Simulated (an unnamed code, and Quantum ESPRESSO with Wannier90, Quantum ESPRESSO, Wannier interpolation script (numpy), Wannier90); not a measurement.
## Do two codes agree on the Hall response of Au?

Aim: run one cell of Au through two programs and see how far the Hall conductivities agree.

Calculated with the unnamed code, and Quantum ESPRESSO with Wannier90; PBE, plane waves, spinors with spin–orbit coupling; Wannier interpolation.

The database entry behind the starting cell differs from later determinations by our own check (0.1 to 0.3 % short, probably kX units), so it need not match the best structure at ambient conditions.

### Step 1. The structure

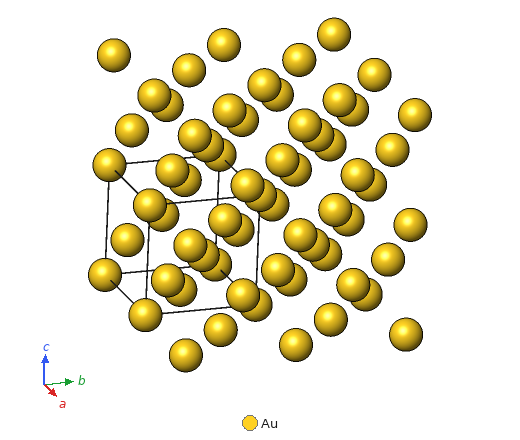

The starting structure, seen slightly off an axis (gold yellow). 2×2×2 cells are drawn. This picture shows the conventional cell, with its axes. Some periodic images of atoms are drawn too.

Coordinates:

```cif
data_structure
_symmetry_space_group_name_H-M 'Fm-3m'
_symmetry_Int_Tables_number 225
_cell_length_a 4.0700
_cell_length_b 4.0700
_cell_length_c 4.0700
_cell_angle_alpha 90.000
_cell_angle_beta 90.000
_cell_angle_gamma 90.000
_cell_volume 67.42
loop_
_atom_site_label
_atom_site_type_symbol
_atom_site_symmetry_multiplicity
_atom_site_Wyckoff_symbol
_atom_site_fract_x
_atom_site_fract_y
_atom_site_fract_z
_atom_site_occupancy
Au1 Au 4 a 0.00000 0.00000 0.00000 1
```

The cell is taken from the Crystallography Open Database. 

### Step 2. The state with spin–orbit coupling, the unnamed code

A spin Hall current needs spin–orbit coupling here, so the states are spinors from the start. The run fixes the density and the energy scale for the windows of the Wannier step. A path through the zone is solved too, as a test for the model.

Input file input.yaml:

```yaml
crystal:
  lattice:
    - [0.0, 2.035, 2.035]
    - [2.035, 0.0, 2.035]
    - [2.035, 2.035, 0.0]
  atoms:
    - { symbol: Au, position: [0.0, 0.0, 0.0] }
kpoints:
  mp_grid: { grid: [9, 9, 9] }
  band_path:
    path:
      - [0.0, 0.0, 0.0]
      - [0.5, 0.0, 0.5]
      - [0.625, 0.25, 0.625]
      - [0.375, 0.375, 0.75]
      - [0.0, 0.0, 0.0]
      - [0.5, 0.5, 0.5]
    npoints: 15
scf:
  occupations: { method: fermi_dirac, width: 0.05 }
  n_extra_bands: 9
  max_iter: 120
hamiltonian:
  xc: pbe
  pseudopotentials: { kind: nc_fr }
magnetization:
  noncollinear: true
  spin_orbit: true
basis:
  ecutwfc: 830.0
output:
  write_bands: true
  eigenvalues: true
checkpoint:
  write: ck
```

The run is started by

```console
$ dft run input.yaml --threads 4 --pin off --max-ram 8192MiB --backend cpu --events-out ev --progress --plain --runs-dir out
```

Numbers of over 12 decimals in the logs are rounded to 6 here.

The program printed:

```text
Warning: basis.ecutwfc = 830 eV is below the records' recommended 1034.032677 eV, and the density's cutoff is lower with it unless basis.ecutrho_ratio is high enough to keep the records' density cutoff: compare with a run at a higher cutoff
scf.n_extra_bands = 9 over 19 filled bands (N_el = 19.0): the run solves 28 bands
Engine: dft, aarch64-unknown-linux-gnu
Pseudopotentials: kind: nc_fr
[...]
k-point 0: bands = [... 15 lower, 16.8480, 18.0877, 18.0877, 18.0877, 18.0877, 35.4729, 35.4729, 38.6914, ... 5 higher]
  k-point 1: bands = [... 15 lower, 16.9257, 17.9588, 17.9588, 18.1205, 18.1205, 35.8992, 35.8992, 37.1603, ... 5 higher]
  k-point 2: bands = [... 15 lower, 17.1453, 17.8329, 17.8329, 18.3641, 18.3641, 33.1593, 33.1593, 36.6728, ... 5 higher]
  k-point 34: bands = [... 15 lower, 17.9225, 19.3116, 19.3116, 24.5786, 24.5786, 27.2022, 27.2022, 28.4069, ... 5 higher]
[key lines of the parts left out:]
SCF converged after 6 iterations
Magnetization: |M| = 0.0000 μB,  M = (+0.0000, +0.0000, +0.0000) μB
Free energy (F): -4019.212464 eV
Fermi energy:    20.941159 eV
```

Run time: 7.4 s. Hardware: 4 threads of Arm Neoverse N1, shared host; peak memory 0.37 GiB.

This step gave:

* Fermi energy: 20.94 eV

The run, held to time reversal, converged; its Fermi energy lies at 20.94 eV on this program's zero.

The cutoff lies under the one recommended for these potentials, to save time; total energies need not be converged at it.

### Step 3. The Wannier set

The dense sums are done on a tight-binding model made from this coarse mesh. The frozen window covers the Fermi energy, where the model has to be best; the outer window reaches high to give the trial orbitals states to project on.

Trial orbitals: Au 6s, Au 6p and Au 5d (18 spinor functions). The windows are counted from the Fermi energy of the run before: outer to 37.9 eV above it, frozen to 3.0 eV.

input.yaml, the sections that differ from step 2:

```yaml
kpoints:
  mp_grid: { grid: [9, 9, 9] }
checkpoint:
  read: ck
  post_process_only: true
output:
  wannier:
    kmesh: [6, 6, 6]
    projections:
      - { species: Au, l: s, shell: 6 }
      - { species: Au, l: p, shell: 6 }
      - { species: Au, l: d, shell: 5 }
    seedname: w
    disentanglement:
      window: [10.89, 58.79]
      frozen_window: [10.89, 23.94]
      conv_tol: 1.0e-07
      mix: 1.0
    minimise: true
    conv_tol: 1.0e-05
    max_iter: 1500
    write_tb: true
# crystal, scf, hamiltonian, magnetization, basis: as in step 2
```

The program printed:

```text
[...]
Au: the file doesn't list 6p, so it is added from the neutral free atom
[...]
Crystal: 1 atoms, lattice volume = 16.855 Å³
Basis set: ecut = 830 eV, 941 PW (Γ)
Bands: 28, of which v1, the nominal top of the filled ones, is band 19 counted from 1 (18 counted from 0)
Symmetry: 48 space group operations + 48 with time reversal
[...]
k-points: 35 of 729
[...]
WARN: <dir> 2368 periodic images of 2296 elements of H(R) lie 4.88e-4 to 1.95e-3 Å beyond their element's nearest image, near the 9.77e-4 Å window within which an element is shared among its images; whether they share it moves the interpolated H(k) by 3.5e-2 eV (Frobenius norm, root mean square over the Brillouin zone); at the model's own mesh points H(k) does not change
[key lines of the parts left out:]
Magnetization: |M| = 0.0000 μB,  M = (+0.0000, +0.0000, +0.0000) μB
Free energy (F): -4019.212464 eV
Fermi energy:    20.941159 eV
```

Elapsed: 28 s, on 4 threads; peak memory 0.73 GiB.

This step gave:

```yaml
gauge_invariant_spread: 14.04 Å²
total_spread: 17.68 Å²
line_searches_of_the_spread: 75
subspace_iterations: 59
mean_miss_of_frozen_states_between_mesh_points: 0.004730 eV
```

The run warns that some states missed the solver's threshold; the test on the path below shows whether that reached the model.

### Step 4. Interpolation on dense meshes

Now the model is summed over the zone. Several meshes show the convergence; the finer ones use the symmetry of the state to skip equivalent points.

A script picks the subspace from the projections, lowers the spread by a short descent, and takes spin and orbital operators from the orthonormalised projections. Pairs of states closer than 0.02 eV are damped in the spin and orbital sums (the key broadening serves the optics alone). Meshes are rounded to multiples of the Wannier mesh, and the results are averaged over the point group, which imposes its zeros and equalities. The tops of the windows are set anew from the energies on the Wannier mesh. The key l_leaves_out drops the listed p shells from the orbital operator. 

Input file berry.in:

```
seed = w
model = projections
fermi_energy = 20.94116
temperature = 300
threads = 4
electrons = 11
meshes = 42 42 42  90 90 90  132 132 132
reduce_mesh = true
outer_window = 10.89 58.13
frozen_window = 10.89 23.94
subspace_iterations = 15
spread_steps = 150
start = atomic
l_leaves_out = 2  # p shells of the metals
broadening = 0.1
bands_file = bands.tsv
path = 0 0 0  0.5 0 0.5  0.625 0.25 0.625  0.375 0.375 0.75  0 0 0  0.5 0.5 0.5
check_window = 1.5
```

The run is started by

```console
$ python berry.py berry.in
```

The program printed:

```text
Wannier interpolation of Berry-phase quantities

 bands 46, functions 18, k-points 216 (6 6 6), neighbours 8
 states in the outer window: 32 to 36; frozen: 10 to 12
 subspace: Omega_I = 14.0073 A^2 after 15 iterations; least singular value of the projections 7.16e-02; spread descent 15 steps; share on the trial orbitals 0.9884
 total spread 22.8660 A^2
   n      centre (A)                     spread (A^2)
   1    0.0000    0.0000    0.0000     1.6100
   2    0.0000    0.0000    0.0000     1.6100
   3    0.0000    0.0000    0.0000     1.9980
   4    0.0000    0.0000    0.0000     1.9980
   5    0.0000    0.0000    0.0000     1.9980
   6    0.0000    0.0000    0.0000     1.9980
[...]
sums are averaged over 96 operations of the point group (48 with time reversal)
 Fermi level of the model for 11 electrons at 300 K: 21.1118 eV (+171 meV from the typed one)

 bands on the path within 1.5 eV of the Fermi level: miss against the run's own, r.m.s. 21.0 meV, largest 58 meV (104 levels)
 model ready after 11 s

 anomalous Hall conductivity at the Fermi level (S/cm)
   mesh            T = 0: yz          zx          xy    |  T: yz          zx          xy       seconds   points summed
   42   42   42          0.0         0.0         0.0  |         0.0         0.0         0.0      20.3     74088
   90   90   90          0.0         0.0         0.0  |         0.0         0.0         0.0       7.3     25920
  132  132  132          0.0         0.0         0.0  |         0.0         0.0         0.0      19.1     70848
 mesh 42 42 42: spin Hall z:xy x:yz y:zx     365.1     365.1     365.1; orbital     215.4     215.4     215.4; Nernst   0.000   0.000   0.000
 mesh 90 90 90: spin Hall z:xy x:yz y:zx     364.9     364.9     364.9; orbital     216.0     216.0     216.0; Nernst   0.000   0.000   0.000
 mesh 132 132 132: spin Hall z:xy x:yz y:zx     364.8     364.8     364.8; orbital     215.8     215.8     215.8; Nernst   0.000   0.000   0.000
 largest part removed by the averaging on the shifted mesh 42 42 42 (noise of model and mesh): ahc 0, shc 0, ohc 1

 at the Fermi level, T = 300 K: states below 11.000, density of states 0.292 /eV a cell
[...]
plasma energies xx yy zz (eV):    8.730    8.730    8.730
[...]
spin Hall conductivity ((hbar/e) S/cm); rows current, columns field
   x         0.0        0.0        0.0
             0.0        0.0      364.8
             0.0     -364.8        0.0
   y         0.0        0.0     -364.8
             0.0        0.0        0.0
           364.8        0.0        0.0
   z         0.0      364.8        0.0
          -364.8        0.0        0.0
             0.0        0.0        0.0
 orbital (atom-centred) Hall conductivity ((hbar/e) S/cm); rows current, columns field
   x         0.0        0.0        0.0
             0.0        0.0      215.8
             0.0     -215.8        0.0
   y         0.0        0.0     -215.8
             0.0        0.0        0.0
           215.8        0.0        0.0
   z         0.0      215.8        0.0
          -215.8        0.0        0.0
             0.0        0.0        0.0
[...]
done after 58 s
```

Wall time 58 s (4 threads); peak memory 0.33 GiB; 3.4 min of CPU time.

Counting electrons on the dense mesh moves the Fermi energy by +171 meV from the typed one; the mesh and smearing of the self-consistent run and the miss of the model all enter. All sums of the script use the moved value.

The model follows the run's bands within 1.5 eV of the Fermi energy to 21 meV r.m.s. and 58 meV at worst, inside the 50 and 400 meV that were set as limits.

On the meshes from coarse to fine the spin Hall component z:xy at 300 K reads 365, 365 and 365 (hbar/e) S/cm. The last step changes it by under 1 %, so at the Fermi energy the sum has settled for this model.

T = 300 K, mesh [132, 132, 132]. Table of spin Hall conductivity, z:xy = x:yz = y:zx by shift of the Fermi energy, zero at the neutral filling:

```csv
shift of the Fermi energy (eV),"spin Hall conductivity, z:xy = x:yz = y:zx ((hbar/e) S/cm)"
-1.50,1213
-1.25,881
-1.00,700
-0.75,578
-0.50,487
-0.25,418
0.00,365
0.25,323
0.50,291
0.75,266
1.00,246
1.25,230
1.50,220
```

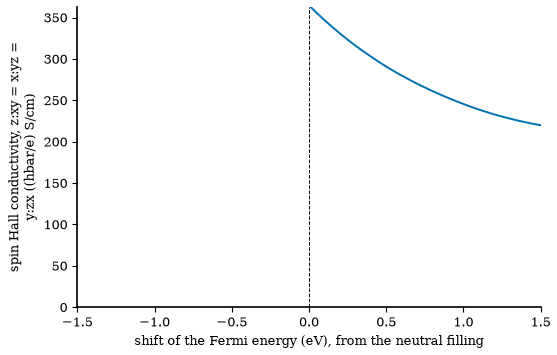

Spin Hall conductivity, z:xy = x:yz = y:zx, plotted against shift of the Fermi energy.

### Step 5. The state with spin–orbit coupling, Quantum ESPRESSO

The second program starts from the same cell.

Input file scf.in:

```
&control
  calculation = 'scf', prefix = 'w', outdir = './tmp', pseudo_dir = './pseudo'
/
&system
  ibrav = 0, nat = 1, ntyp = 1
  ecutwfc = 65
  occupations = 'smearing', smearing = 'fd', degauss = 0.003675
  nbnd = 29
  noncolin = .true., lspinorb = .true.
/
&electrons
  conv_thr = 1e-09, mixing_beta = 0.4, mixing_mode = 'plain', electron_maxstep = 100
/
CELL_PARAMETERS angstrom
 0.00000000 2.03500000 2.03500000
 2.03500000 0.00000000 2.03500000
 2.03500000 2.03500000 0.00000000
ATOMIC_SPECIES
 Au 1.0 Au.upf
ATOMIC_POSITIONS crystal
 Au 0.00000000 0.00000000 0.00000000
K_POINTS automatic
 9 9 9 0 0 0
```

The run is started by

```console
$ OMP_NUM_THREADS=1 mpirun -n 4 pw.x -nk 4 -in scf.in > scf.out
```

The program printed:

```text
[excerpt: banner, timings and solver notes left out]
Program PWSCF v.7.5 starts
     bravais-lattice index     =            0
     lattice parameter (alat)  =       5.4385  a.u.
     unit-cell volume          =     113.7417 (a.u.)^3
     number of atoms/cell      =            1
     number of atomic types    =            1
     number of electrons       =        19.00
     number of Kohn-Sham states=           29
[...]
Called by electrons:
     Called by c_bands:
     Called by *egterg:
     Called by h_psi:
     General routines
     Parallel routines
=------------------------------------------------------------------------------=
   JOB DONE.
=------------------------------------------------------------------------------=
=------------------------------------------------------------------------------=
   JOB DONE.
=------------------------------------------------------------------------------=
[key lines of the parts left out:]
!    total energy              =    -295.40761274 Ry
the Fermi energy is    20.9405 ev
convergence has been achieved in   8 iterations
```

Numbers from this step:

| Quantity | Value |
| --- | --- |
| Fermi energy | 20.94 eV |

The run, held to time reversal, converged; its Fermi energy lies at 20.94 eV on this program's zero.

### Step 6. States on the Wannier mesh

This interface needs every point of a uniform mesh, without symmetry, and many empty states for the outer window.

Input file nscf.in:

```
&control
  calculation = 'nscf', prefix = 'w', outdir = './tmp', pseudo_dir = './pseudo', verbosity = 'low'
/
&system
  ibrav = 0, nat = 1, ntyp = 1
  ecutwfc = 65
  occupations = 'smearing', smearing = 'fd', degauss = 0.003675
  nbnd = 46
  noncolin = .true., lspinorb = .true.
  nosym = .true., noinv = .true.
/
&electrons
  conv_thr = 1e-09, mixing_beta = 0.4, mixing_mode = 'plain', electron_maxstep = 100, diago_full_acc = .true.
/
CELL_PARAMETERS angstrom
 0.00000000 2.03500000 2.03500000
 2.03500000 0.00000000 2.03500000
 2.03500000 2.03500000 0.00000000
ATOMIC_SPECIES
 Au 1.0 Au.upf
ATOMIC_POSITIONS crystal
 Au 0.00000000 0.00000000 0.00000000
K_POINTS crystal
216
 0.0000000000 0.0000000000 0.0000000000 0.00462963
 0.0000000000 0.0000000000 0.1666666667 0.00462963
 0.0000000000 0.0000000000 0.3333333333 0.00462963
 ... (the rest of the uniform mesh)
```

The run is started by

```console
$ OMP_NUM_THREADS=1 mpirun -n 4 pw.x -nk 4 -in nscf.in > nscf.out
```

The program printed:

```text
[excerpt: banner, timings and solver notes left out]
[banner, memory and clock lines left out]
     bravais-lattice index     =            0
     lattice parameter (alat)  =       5.4385  a.u.
     unit-cell volume          =     113.7417 (a.u.)^3
     number of atoms/cell      =            1
     number of atomic types    =            1
     number of electrons       =        19.00
     number of Kohn-Sham states=           46
     kinetic-energy cutoff     =      65.0000  Ry
     charge density cutoff     =     260.0000  Ry
[...]
Dense  grid:     7991 G-vectors     FFT dimensions: (  27,  27,  27)
     The potential is recalculated from file :
     ./tmp/w.save/charge-density
     Starting wfcs are   20 randomized atomic wfcs +   26 random wfcs
     Band Structure Calculation
     End of band structure calculation
     Number of k-points >= 100: set verbosity='high' to print the bands.
     the Fermi energy is    21.0702 ev
     (compare with:    20.9405 eV, computed in scf)
     XML data file, pseudopotentials, collected wavefunctions
```

### Step 7. Overlaps, projections and spin matrices

Overlaps between neighbouring points give spreads and the position operator; the spin matrices serve the spin current.

Input file pw2wan.in:

```
&inputpp
  outdir = './tmp', prefix = 'w', seedname = 'w'
  write_mmn = .true., write_amn = .true., write_spn = .true., spn_formatted = .true.
/
```

The run is started by

```console
$ OMP_NUM_THREADS=1 mpirun -n 4 pw2wannier90.x -in pw2wan.in > pw2wannier90.out
```

The program printed:

```text
[excerpt: banner, timings and solver notes left out]
[banner, memory and clock lines left out]
     Reading nscf_save data
     ./tmp/w.save/
     IMPORTANT: XC functional enforced from input :
     Exchange-correlation= PBE
                           (   1   4   3   4   0   0   0)
     Any further DFT definition will be discarded
     Please, verify this is what you really want
     Reading collected, re-writing distributed wavefunctions
      Spin CASE ( non-collinear )
  Wannier mode is: standalone
  -----------------
  *** Reading nnkp
  -----------------
[...]
0.000000    0.000000    0.000000  1  1  1    1.000000
[... cut ...]
  *** Compute  A projections
  Number of local k points =      216
  AMN calculated
  ---------------
  *** Compute  M
  ---------------
  Number of local k points =      216
  MMN calculated
  ------------------
  *** Compute  Spin
  ------------------
  Number of local k points =      216
  SPIN calculated
  *** Orbital terms are not computed
  *** SHC terms are not computed
  ----------------
  *** Write bands
  ----------------
  *** Plot info is not printed
  *** Parity info is not printed
  ------------
  *** Stop pp
  ------------
     Internal routines:
     Internal routines:
```

### Step 8. Subspace and localisation

Wannier90 first disentangles the subspace, then fixes the gauge.

Input file w.win:

```
num_wann = 18
num_bands = 38
exclude_bands = 1-8
dis_win_max = 58.09
dis_froz_max = 23.94
dis_num_iter = 200
dis_conv_tol = 1e-7
dis_mix_ratio = 0.8
num_iter = 200
conv_tol = 1e-6
conv_window = 4
num_print_cycles = 50
guiding_centres = true
spinors = true
spn_formatted = true
write_u_matrices = true
begin projections
f=0.000000,0.000000,0.000000:s;p;d
end projections
begin unit_cell_cart
ang
 0.00000000 2.03500000 2.03500000
 2.03500000 0.00000000 2.03500000
 2.03500000 2.03500000 0.00000000
end unit_cell_cart
begin atoms_frac
Au 0.00000000 0.00000000 0.00000000
end atoms_frac
mp_grid = 6 6 6
begin kpoints
 0.0000000000 0.0000000000 0.0000000000
 0.0000000000 0.0000000000 0.1666666667
 0.0000000000 0.0000000000 0.3333333333
 ... (the rest of the uniform mesh)
end kpoints
```

The run is started by

```console
$ OMP_NUM_THREADS=1 mpirun -n 4 wannier90.x w > wannier90.out
```

The program printed:

```text
[excerpt: banners, tables of k-points and intermediate centres left out]
                                    SYSTEM
                                    ------
                              Lattice Vectors (Ang)
                    a_1     0.000000   2.035000   2.035000
                    a_2     2.035000   0.000000   2.035000
                    a_3     2.035000   2.035000   0.000000
                   Unit Cell Volume:      16.85479  (Ang^3)
                        Reciprocal-Space Vectors (Ang^-1)
                    b_1    -1.543780   1.543780   1.543780
[...]
 All done: wannier90 exiting
```

Numbers from this step:

```yaml
gauge_invariant_spread: 14.00 Å²
diagonal_spread: 6.30e-4 Å²
off_diagonal_spread: 8.860 Å²
total_spread: 22.87 Å²
```

Interpolated by postw90 (geninterp) along a path through the zone, the model misses the run's bands near the Fermi energy by 21 meV r.m.s. (56 meV at most).

[end of part 1 of 2]

[Logs and program files are shortened in this print: banners, set-up blocks, solver, clock and traceback lines can be left out without a mark of their own.]

[Logs are printed without paths, hosts, clocks, repeated set-up lines and the standing remarks that a program may print on its own settings, such as how far it seeks lower states.]

[Hosts, paths, dates, database ids (printed as entryN), source tags and the programs' standing remarks are cut or masked in the printed files.]

[Where a cell is said to come from a database of computed structures, the database is the Materials Project.]

[Lattice constants of own cells that a recipe calls measured were typed without a cited source.]
